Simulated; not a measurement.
# TiFe: elastic constants, part 2 of 3

Aim: for TiFe, find the equilibrium cell, relax to small forces and stress and get the elastic tensor.

DFT LDA, scalar-relativistic, plane waves, PAW. The steps go on from the part before.

**5. A stricter relaxation, with the smearing for a metal**

The response runs start from a cell at rest, found with their own mesh and filling of the bands.

input.yaml reads:

```yaml
crystal:
  lattice:
    - [2.885462402, 0.0, 0.0]
    - [0.0, 2.885462402, 0.0]
    - [0.0, 0.0, 2.885462402]
  atoms:
    - { symbol: Ti, position: [0.5, 0.5, 0.5] }
    - { symbol: Fe, position: [0.0, 0.0, 0.0] }
basis:
  ecutwfc: 420
kpoints:
  mp_grid: { grid: [14, 14, 14] }
hamiltonian:
  xc: lda
scf:
  occupations: { method: fermi_dirac, width: 0.15 }
output:
  forces: true
  stress: true
  eigenvalues: true
  write_density: true
  write_potential: true
  elf: true
  volumetric_format: npy
relax:
  adjacent_minimum: "off"
  f_tol: 0.001
  max_steps: 60
  cell: { stress_tol: 0.01 }
```

The run is started by

```console
$ dft run input.yaml --threads 1 --pin off --max-ram 2560MiB --backend cpu --events-out ev --progress --plain --runs-dir out
```

Log, cut to the lines that bear on the results:

```text
Warning: RAYON_NUM_THREADS=1 ignored (pool sized by the plan → 1); use --threads N
[...]
Pseudopotentials: kind: paw
Pseudopotential: Ti, paw, valence charge 12, recommended cutoff 420 eV (normal), Ti.paw
Pseudopotential: Fe, paw, valence charge 16, recommended cutoff 420 eV (normal), Fe.paw
Functional definition: SPW92
[...]
Crystal: 2 atoms, lattice volume = 24.024 Å³
Basis set: ecut = 420 eV, 461 PW (Γ)
[...]
  cell:  # Å, volume = 24.0473 Å³
    - [2.886393164876301, 4.975319023000359e-34, 8.024708101613482e-36]
    - [5.055566104016494e-34, 2.886393164876301, -1.2839532962581572e-34]
    - [-8.024708101613482e-36, -1.2839532962581572e-34, 2.886393164876301]
  atoms:
    - { symbol: Ti, position: [0.49999999999999994, 0.49999999999999994, 0.49999999999999994] }
    - { symbol: Fe, position: [-4.345440924851484e-38, -6.518161387324653e-38, -8.690881849766203e-38] }
```

Run time: 31 s. Hardware: 1 thread of Intel Xeon at 2.50GHz (Skylake/Cascade Lake), shared host; peak memory 0.4 GiB.

Step by step:

| step | E - E(step 1) (eV/cell) | largest force component (eV/Å) | pressure (GPa) | volume (Å³) |
| --- | --- | --- | --- | --- |
| 1 | 0.0000 | 0.0000 | 0.22 | 24.02 |
| 2 | 0.0000 | 0.0000 | 0.03 | 24.04 |
| 3 | 0.0000 | 0.0000 | 0.00 | 24.05 |
| 4 | 0.0000 | 0.0000 | 0.00 | 24.05 |

Step 1 is the start. Step 4 repeats the geometry before it on a plane-wave basis chosen anew for that cell, so its energy need not be comparable with the rows above.

|  | before | after | change |
| --- | --- | --- | --- |
| a (Å) | 2.885 | 2.886 | 0.0 % |
| b (Å) | 2.885 | 2.886 | 0.0 % |
| c (Å) | 2.885 | 2.886 | 0.0 % |
| volume (Å³/atom) | 12.01 | 12.02 | +0.1 % |
| shortest distance (Å) | 2.499 | 2.500 | 0.0 % |
| space group (0.01 Å) | Pm-3m | Pm-3m | same |

The run keeps the 48 symmetry operations of the start, so it could not have lowered the symmetry.

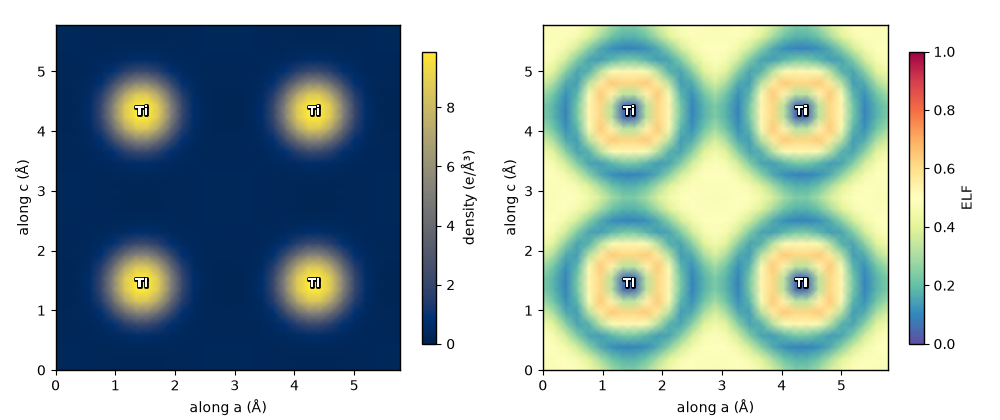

Density (left) and ELF (right) in a lattice plane of the grid's cell (edges 2.89 and 2.89 Å, at 0.500 of the third edge), which holds Ti. Only atoms in the plane are labelled. Both are smooth fields of the valence electrons: close to the nuclei they are not physical.

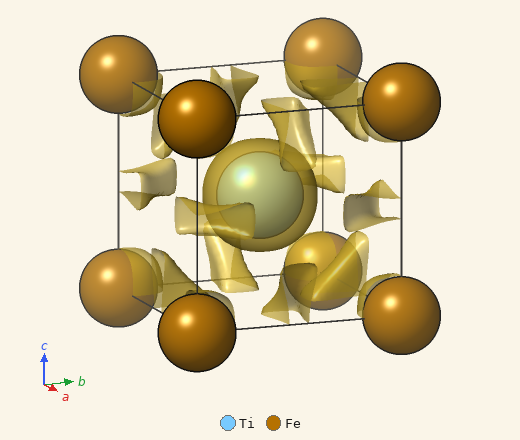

Surface of ELF = 0.43, drawn in one cell.

The highest ELF values outside the cores: 0.49 on the Fe–Fe line, 1.4 Å from Fe.

(Part 2 of 3 ends here.)
